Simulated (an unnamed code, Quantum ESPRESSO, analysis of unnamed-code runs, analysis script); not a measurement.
# Where Al_N puts its levels in AlN (P6_3mc) (Quantum ESPRESSO)

Aim: transition levels and formation energies of Al_N in AlN (P6_3mc), from a cell of 72 host atoms with 1 N taken out and 1 Al put in.

Calculated with Quantum ESPRESSO 7.5; Quantum ESPRESSO plane-wave DFT, LDA, GBRV 1.5 LDA potentials.

**1. Starting point**

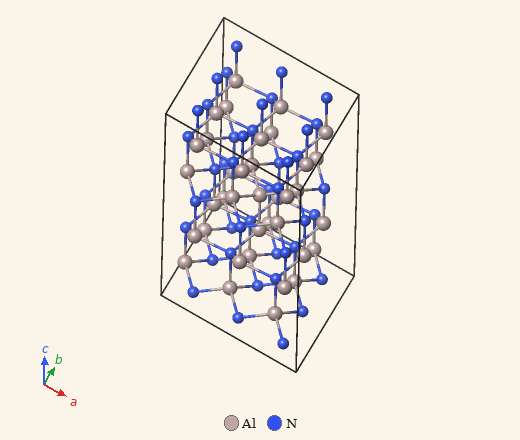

The cell as given, slightly off an axis (aluminium light grey, nitrogen blue). Some periodic images of atoms are drawn too.

The cell holds 72 atoms: 37 Al and 35 N. Its edges and angles: a = 9.267 Å, b = 9.267 Å, c = 9.886 Å, α = 90.0°, β = 90.0°, γ = 120.0°. It derives from AlN (space group P6_3mc). Nearest the centre at fractional (0.556, 0.444, 0.440): Al35 at 0.00 Å, Al26 at 1.88 Å, Al58 at 1.88 Å, Al34 at 1.88 Å, Al33 at 1.89 Å, N28 at 3.05 Å, N32 at 3.05 Å, N60 at 3.05 Å.

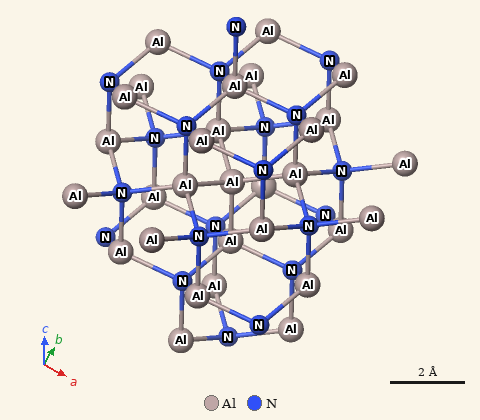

The atoms within 5 Å of the centre.

Structure file:

```xyz
72
Lattice="9.2665 0.0000 0.0000 -4.6333 8.0251 0.0000 0.0000 0.0000 9.8861" Properties=species:S:1:pos:R:3 pbc="T T T"
Al    1.5444    0.8917    2.4666
Al    0.0000    1.7833    4.9381
N     1.5444    0.8917    4.3548
N     0.0000    1.7833    1.8833
Al    1.5444    0.8917    7.4096
Al    0.0000    1.7833    9.8812
N     1.5444    0.8917    9.2978
N     0.0000    1.7833    6.8263
Al    0.0000    3.5667    2.4666
Al   -1.5444    4.4584    4.9381
N     0.0000    3.5667    4.3548
N    -1.5444    4.4584    1.8833
Al    0.0000    3.5667    7.4096
Al   -1.5444    4.4584    9.8812
N     0.0000    3.5667    9.2978
N    -1.5444    4.4584    6.8263
Al   -1.5444    6.2417    2.4666
Al   -3.0888    7.1334    4.9381
N    -1.5444    6.2417    4.3548
N    -3.0888    7.1334    1.8833
Al   -1.5444    6.2417    7.4096
Al   -3.0888    7.1334    9.8812
N    -1.5444    6.2417    9.2978
N    -3.0888    7.1334    6.8263
Al    4.6333    0.8917    2.4666
Al    3.0888    1.7833    4.9381
N     4.6333    0.8917    4.3548
N     3.0888    1.7833    1.8833
Al    4.6333    0.8917    7.4096
Al    3.0888    1.7833    9.8812
N     4.6333    0.8917    9.2978
N     3.0888    1.7833    6.8263
Al    3.0888    3.5667    2.4666
Al    1.5444    4.4584    4.9381
Al    3.0888    3.5667    4.3548
N     1.5444    4.4584    1.8833
Al    3.0888    3.5667    7.4096
Al    1.5444    4.4584    9.8812
N     3.0888    3.5667    9.2978
N     1.5444    4.4584    6.8263
Al    1.5444    6.2417    2.4666
Al    0.0000    7.1334    4.9381
N     1.5444    6.2417    4.3548
N     0.0000    7.1334    1.8833
Al    1.5444    6.2417    7.4096
Al    0.0000    7.1334    9.8812
N     1.5444    6.2417    9.2978
N     0.0000    7.1334    6.8263
Al    7.7221    0.8917    2.4666
Al    6.1777    1.7833    4.9381
N     7.7221    0.8917    4.3548
N     6.1777    1.7833    1.8833
Al    7.7221    0.8917    7.4096
Al    6.1777    1.7833    9.8812
N     7.7221    0.8917    9.2978
N     6.1777    1.7833    6.8263
Al    6.1777    3.5667    2.4666
Al    4.6333    4.4584    4.9381
N     6.1777    3.5667    4.3548
N     4.6333    4.4584    1.8833
Al    6.1777    3.5667    7.4096
Al    4.6333    4.4584    9.8812
N     6.1777    3.5667    9.2978
N     4.6333    4.4584    6.8263
Al    4.6333    6.2417    2.4666
Al    3.0888    7.1334    4.9381
N     4.6333    6.2417    4.3548
N     3.0888    7.1334    1.8833
Al    4.6333    6.2417    7.4096
Al    3.0888    7.1334    9.8812
N     4.6333    6.2417    9.2978
N     3.0888    7.1334    6.8263
```

Known beforehand: the electronic dielectric constant, (4.48, 4.48, 4.71), and the static one, (8.13, 8.13, 9.66), computed on the host (DFPT, PBEsol (unnamed code)).

The cell's shortest repeat is 9.3 Å.

**2. Quantum ESPRESSO: the charge states**

Each charge needs its own total energy at its own relaxed structure. Quantum ESPRESSO starts from the structures that the unnamed code relaxed in the same cell. A uniform background keeps charged cells neutral.

Method: Quantum ESPRESSO plane-wave DFT, LDA, GBRV 1.5 LDA potentials. One state in full; the table below says how the others differ.

File pw.in:

```
&CONTROL
  calculation = 'relax'
  prefix = 'pwscf'
  outdir = './tmp'
  pseudo_dir = './pseudo'
  tprnfor = .true.
  disk_io = 'low'
  nstep = 70
  forc_conv_thr = 0.00078
  etot_conv_thr = 0.0001
/
&SYSTEM
  ibrav = 0
  A = 9.26654783
  nat = 72
  ntyp = 2
  ecutwfc = 40
  ecutrho = 324
  nbnd = 148
  occupations = 'fixed'
  tot_charge = -2
  nosym = .true.
/
&ELECTRONS
  conv_thr = 7d-08
  electron_maxstep = 100
  mixing_beta = 0.5
/
&IONS
  ion_dynamics = 'bfgs'
/
ATOMIC_SPECIES
Al    26.9815 al_lda_v1.uspp.F.UPF
N     14.0070 n_lda_v1.2.uspp.F.UPF
CELL_PARAMETERS alat
   1.0000000003    0.0000000092    0.0000000000
  -0.5000000081    0.8660253994    0.0000000000
   0.0000000000    0.0000000000    1.0668576253
ATOMIC_POSITIONS alat
Al     0.1710724090    0.0981476048    0.2697641007
Al     0.0039709972    0.1946125278    0.5338793931
N      0.1636552480    0.0880293286    0.4725656950
[... 7 atom lines left out ...]
N     -0.0091420452    0.3868290521    0.4726412559
[... 14 atom lines left out ...]
Al     0.3342446284    0.1672484556    0.5468214850
N      0.5040465390    0.0875061805    0.4725140869
[... 5 atom lines left out ...]
Al     0.3345107441    0.3851362190    0.1921625977
Al     0.1455061193    0.4942001894    0.5465342712
Al     0.3338556100    0.3850057679    0.4430523211
[... 1 atom line left out ...]
Al     0.3341519428    0.3851777537    0.7168708204
[... 5 atom lines left out ...]
N      0.1612937530    0.6817315901    0.4723477256
[... 14 atom lines left out ...]
Al     0.5226492264    0.4941039855    0.5464221915
N      0.6768073993    0.3869417936    0.4723055124
[... 7 atom lines left out ...]
N      0.5062738215    0.6814863614    0.4723827368
[... 4 atom lines left out ...]
N      0.3343101721    0.7705343582    0.7380801720
K_POINTS crystal
1
0.25 0.25 0.25 1.0
```

File pp_potential.in:

```
&INPUTPP
  prefix = 'pwscf'
  outdir = './tmp'
  filplot = 'potential.dat'
  plot_num = 11
/
&PLOT
  nfile = 1
  filepp(1) = 'potential.dat'
  iflag = 3
  output_format = 6
  fileout = 'potential.cube'
/
```

Started as:

```bash
$ OMP_NUM_THREADS=1 mpirun -n 4 pw.x -in pw.in > pw.out
$ OMP_NUM_THREADS=1 mpirun -n 4 pp.x -in pp_potential.in > pp_potential.out
```

Output:

```text
[shortened: banners, details of potentials and solvers, and blank lines are left out]
     bravais-lattice index     =            0
     lattice parameter (alat)  =      17.5112  a.u.
     unit-cell volume          =    4961.2100 (a.u.)^3
     number of atoms/cell      =           72
     number of atomic types    =            2
     number of electrons       =       288.00
     number of Kohn-Sham states=          148
     kinetic-energy cutoff     =      40.0000  Ry
     charge density cutoff     =     324.0000  Ry
     scf convergence threshold =      7.0E-08
     mixing beta               =       0.5000
     number of iterations used =            8  plain     mixing
     energy convergence thresh.=      1.0E-04
     force convergence thresh. =      7.8E-04
     Exchange-correlation= SLA  PZ   NOGX NOGC
                           (   1   1   0   0   0   0   0)
     nstep                     =           70
     crystal axes: (cart. coord. in units of alat)
               a(1) = (   1.000000   0.000000   0.000000 )
               a(2) = (  -0.500000   0.866025   0.000000 )
               a(3) = (   0.000000   0.000000   1.066858 )
     PseudoPot. # 1 for Al read from file:
     al_lda_v1.uspp.F.UPF
     Pseudo is Ultrasoft + core correction, Zval =  3.0
[...]
PseudoPot. # 2 for N  read from file:
     n_lda_v1.2.uspp.F.UPF
     Pseudo is Ultrasoft + core correction, Zval =  5.0
     atomic species   valence    mass     pseudopotential
     Al                3.00    26.98150     Al( 1.00)
     N                 5.00    14.00700     N ( 1.00)
     No symmetry found
     site n.     atom                  positions (alat units)
[...]
k = 0.2500 0.4330 0.2343 ( 21203 PWs)   bands (ev):
    -7.9237  -7.6279  -7.4749  -7.4009  -7.1481  -6.9692  -6.6804  -6.6403
[...]
highest occupied, lowest unoccupied level (ev):    10.0503   12.1242
!    total energy              =    -957.04532277 Ry
     estimated scf accuracy    <       0.00000002 Ry
[...]
convergence has been achieved in  11 iterations
     Forces acting on atoms (cartesian axes, Ry/au):
     atom    1 type  1   force =    -0.00018418    0.00011521    0.00042338
[...]
Total force =     0.007543     Total SCF correction =     0.000197
[...]
number of scf cycles    =   1
     number of bfgs steps    =   0
     energy             new  =    -957.0453227692 Ry
     new trust radius        =       0.0031259752 bohr
[...]
ATOMIC_POSITIONS (alat)
Al               0.1710618912        0.0981541839        0.2697882782
[...]
Self-consistent Calculation
[...]
k = 0.2500 0.4330 0.2343 ( 21203 PWs)   bands (ev):
    -7.9234  -7.6282  -7.4719  -7.4006  -7.1488  -6.9665  -6.6800  -6.6391
[...]
highest occupied, lowest unoccupied level (ev):    10.0472   12.1242
!    total energy              =    -957.04538617 Ry
[...]
convergence has been achieved in   6 iterations
     Forces acting on atoms (cartesian axes, Ry/au):
     atom    1 type  1   force =     0.00002320    0.00002192   -0.00002526
[...]
Total force =     0.001652     Total SCF correction =     0.000027
[...]
bfgs converged in   4 scf cycles and   3 bfgs steps
[...]
End of BFGS Geometry Optimization
     Final energy             =    -957.0453861737 Ry
[...]
ATOMIC_POSITIONS (alat)
Al               0.1710487202        0.0981677440        0.2698144124
[...]
JOB DONE.
```

Wall time 2.8 min (4 MPI ranks of Arm Neoverse V1, shared host); peak memory 1.3 GiB; 11 min of CPU time.

The runs, on 4 MPI ranks of Arm Neoverse V1, shared host:

```csv
charge,moment held (μB),k-points,occupations,outcome,force calls,largest force component (eV/Å),time
−2,no spin,"one point at (¼, ¼, ¼)",fixed,converged,4,0.019,2.8 min
0,no spin,"one point at (¼, ¼, ¼)",0.01 eV wide,converged,3,0.017,2.3 min
−1,1,"one point at (¼, ¼, ¼)",fixed,converged,5,0.014,6.3 min
+2,no spin,"one point at (¼, ¼, ¼)",0.01 eV wide,converged,3,0.019,2.1 min
+1,1,"one point at (¼, ¼, ¼)",fixed,converged,3,0.015,4.3 min
```

**3. Corrections and levels**

A charged cell interacts with its periodic copies and the background. The energy of a point charge, screened by the host's static dielectric constant, removes the leading part. The potential at far atoms (Gaussian weight of 0.7 Å), less the host's and less the model's, gives a shift, which enters times the charge.

The host is the defect-free supercell at the same k-points; band edges come from the unit cell, dense mesh. Chemical potentials: Al (fcc) and N (N2 molecule), in the same program.

Quantum ESPRESSO, by state, in eV:

```csv
charge,moment (μB),"energy over the host, electrons at the valence top",point-charge term,shift at far sites,its spread,correction
−2,0,201.776,1.059,0.062,0.157,0.935
−1,1,198.680,0.265,0.030,0.126,0.235
0,0,195.652,0.000,-0.048,0.177,0.000
+1,1,192.722,0.265,-0.107,0.216,0.158
+2,0,189.667,1.059,-0.151,0.212,0.758
```

Potentials at atomic sites for charge −2, some of the atoms:

```csv
atom,"distance from the model charge, at the starting site (Å)",potential less the host's (eV),point-charge model (eV)
Al34,2.133,0.429,0.525
N3,3.168,-0.079,0.083
N59,3.182,-0.084,0.079
N28,3.254,0.305,0.082
Al41,3.580,0.130,-0.011
Al50,3.590,0.056,-0.009
N72,4.352,-0.192,-0.131
Al29,4.401,-0.227,-0.136
Al10,4.757,-0.210,-0.097
N12,5.299,0.075,-0.173
N48,5.337,-0.250,-0.176
Al54,5.600,-0.166,-0.225
N31,5.845,-0.260,-0.212
Al21,6.181,-0.228,-0.224
N55,7.259,-0.136,-0.264
```

Levels between the charges obtained, the lowest state of each, in eV from the valence top:

```csv
level,corrected,uncorrected
(+2/+1),2.455,3.055
(+1/0),2.771,2.929
(0/−1),3.263,3.028
(−1/−2),3.796,3.096
```

Limit set by the element alone; other compounds of these elements are not counted. Chemical potentials from the elements' reference states: Al 0.00 eV, N -3.44 eV. Formation energies (Al-rich), with the Fermi level at the valence top and at the conduction bottom (gap 4.39 eV):

```csv
charge,at valence top (eV),at conduction bottom (eV),correction included (eV)
+2,3.57,12.34,0.76
+1,6.03,10.41,0.16
0,8.80,8.80,0.00
−1,12.06,7.67,0.24
−2,15.86,7.08,0.94
```

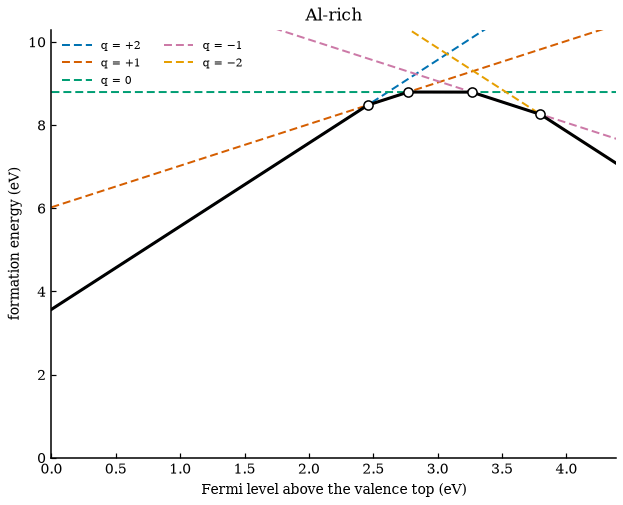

Formation energy against Fermi level; the thick line follows the lowest charge state and circles mark the transition levels.

Limit set by the element alone; other compounds of these elements are not counted. Chemical potentials from the elements' reference states: N 0.00 eV, Al -3.44 eV. Formation energy by charge state (N-rich; gap 4.39 eV):

```csv
charge,at valence top (eV),at conduction bottom (eV),correction included (eV)
+2,10.44,19.22,0.76
+1,12.90,17.28,0.16
0,15.67,15.67,0.00
−1,18.93,14.55,0.24
−2,22.73,13.95,0.94
```

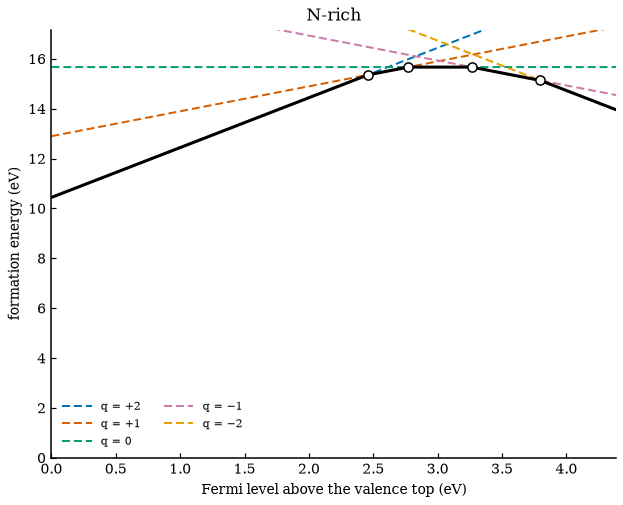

Formation energy against Fermi level; the thick line follows the lowest charge state and circles mark the transition levels.

**4. Summary of results**

```yaml
gap_of_the_host: 4.39 eV
level_plus_2_plus_1: 2.46 eV above the valence top
level_plus_1_over_0: 2.77 eV above the valence top
level_0_minus_1: 3.26 eV above the valence top
level_minus_1_minus_2: 3.80 eV above the valence top
formation_energy_at_charge_plus_2_fermi_level_at_the_valence_top_the_exchanged_atoms_from_their_elements: 7.01 eV
formation_energy_at_charge_plus_1_fermi_level_at_the_valence_top_the_exchanged_atoms_from_their_elements: 9.46 eV
formation_energy_at_charge_0_fermi_level_at_the_valence_top_the_exchanged_atoms_from_their_elements: 12.23 eV
formation_energy_at_charge_minus_1_fermi_level_at_the_valence_top_the_exchanged_atoms_from_their_elements: 15.50 eV
formation_energy_at_charge_minus_2_fermi_level_at_the_valence_top_the_exchanged_atoms_from_their_elements: 19.29 eV
```

In words: With Quantum ESPRESSO, Al_N has (+2/+1) at 2.46, (+1/0) at 2.77, (0/−1) at 3.26 and (−1/−2) at 3.80 eV above the valence top, in a gap of 4.39 eV (charges −2 to +2 were run). The largest correction, 0.935 eV at charge −2, is 1.059 eV from the point charge and -0.124 eV from the shift. At this k-point the host supercell misses the unit cell's energy on a dense mesh by 0.016 eV an atom, so the levels may move on a mesh. The largest move off an ideal site is 0.6 Å at charge −1 and 1.0 Å at +2; each charge was relaxed from one start, so a lower structure may have been missed. At some charges Al35 ends up to 1.0 Å off the site that it was put on. The potential shift scatters over the far sites; times the charge that is up to 0.42 eV, a measure of how far the corrections hold. The elemental reference is the N2 molecule, taken at 0 K, with no correction of the binding and no zero-point energy. Keep in mind: one k-point off the zone centre stands for the whole zone; LDA makes the gap too small and tends to spread out bound carriers.

[Logs are printed without paths, hosts, clocks, repeated set-up lines and the standing remarks that a program may print on its own settings, such as how far it seeks lower states.]

[Hosts, paths, dates, database ids (printed as entryN), source tags and the programs' standing remarks are cut or masked in the printed files.]

[Where a table of states has a column of steps, it counts the stored structures, which are thinned; the runs took as many ionic steps or more.]

[For some hosts the program warned that the k-mesh of the response run may be too coarse for force constants and the static dielectric constant; such warnings are not shown here.]
